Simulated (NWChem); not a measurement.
**C2H6O (dimethyl ether) at HF/3-21G**

We compute energy and gradient of C2H6O (dimethyl ether). 

The calculation is run with NWChem 7.3.0.

2 further runs of the same task are left out: 2 set aside as unsound or not needed. Runs told in other sessions of the task aren't counted.

**Measured values to compare with.**

NIST CCCBDB quotes, for the gas: dipole moment 1.3 D.

How close the calculation comes is told below.

### 1 The system as given

The species is C2H6O (9 atoms), meant as a singlet with charge 0. As SMILES, `COC`. The shape is that of a PBE0-D4/def2-TZVP optimisation.

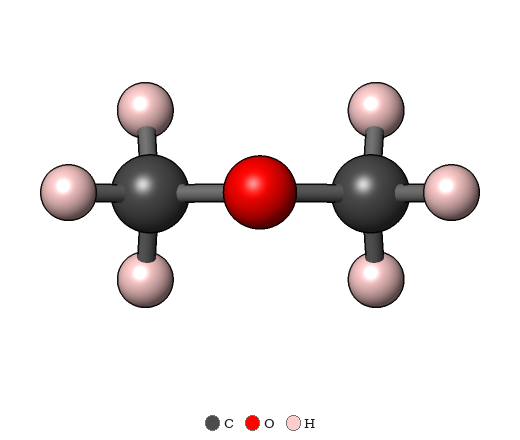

Viewed from a chosen angle; carbon dark grey, oxygen red, hydrogen pink.

### 2 Energy and forces at HF/3-21G

Input file c2h6o.nw:

```
start c2h6o
title "C2H6O"
memory stack 880 mb heap 220 mb global 1100 mb
charge 0

geometry units angstroms noautosym nocenter noautoz
  C       -0.413190       0.872670      -0.645330
  O        0.563380      -0.127830      -0.595980
  C        0.479050      -0.887610       0.575660
  H       -1.427650       0.449000      -0.618190
  H       -0.283130       1.417120      -1.580990
  H       -0.312930       1.577090       0.193180
  H       -0.493490      -1.394000       0.659910
  H        1.266920      -1.640470       0.540090
  H        0.621040      -0.265980       1.471640
end

basis spherical bse
  * library 3-21G
end

scf
  thresh 1e-08
  maxiter 80
  print medium
end

task scf gradient
```

On the command line:

```
$ nwchem c2h6o.nw > c2h6o.out
```

The program printed:

```text
[...]
  functions       =    39
[...]
  wavefunction    = RHF
[...]
         Total SCF energy =   -153.210787885909
      One-electron energy =   -375.163693593188
      Two-electron energy =    137.597402932100
 Nuclear repulsion energy =     84.355502775178
        Time for solution =      1.5s
[...]
                         RHF ENERGY GRADIENTS
    atom               coordinates                        gradient
                 x          y          z           x          y          z
   1 C      -0.780816   1.649107  -1.219497    0.019763  -0.024586   0.007030
   2 O       1.064634  -0.241564  -1.126239   -0.012362   0.002805   0.013078
   3 C       0.905273  -1.677340   1.087840   -0.003264   0.020845  -0.024485
   4 H      -2.697867   0.848487  -1.168210   -0.006988  -0.004030  -0.000020
   5 H      -0.535038   2.677968  -2.987638    0.001458   0.003243  -0.006513
   6 H      -0.591352   2.980268   0.365057    0.001690   0.004753   0.006294
   7 H      -0.932561  -2.634278   1.247049   -0.007263  -0.003488  -0.000399
   8 H       2.394132  -3.100039   1.020622    0.005554  -0.004837  -0.000907
   9 H       1.173595  -0.502629   2.780996    0.001413   0.005295   0.005921
[...]
```

Run time: 2.4 s. Hardware: 1 thread of Intel Xeon Platinum 8259CL at 2.50GHz (Skylake/Cascade Lake), shared host; peak memory 0.1 GiB.

### 3 Summary of results

Level: HF/3-21G.

| quantity | value |
| --- | --- |
| total energy | -153.21079 Eh |
| dipole moment | 1.77 D |
| HOMO energy | -11.15 eV |
| LUMO energy | 7.13 eV |
| HOMO–LUMO gap | 18.28 eV |
| largest force on an atom | 1.662 eV/Å |

**Reading.** Mulliken charges run from -0.65 on O2 to +0.21 on H5. The largest force is 1.66 eV/Å: the shape isn't a stationary point for this species at this level. Experiment gives 1.30 D for the dipole moment (NIST CCCBDB), so the computed value is 0.47 D (36 %) too high.
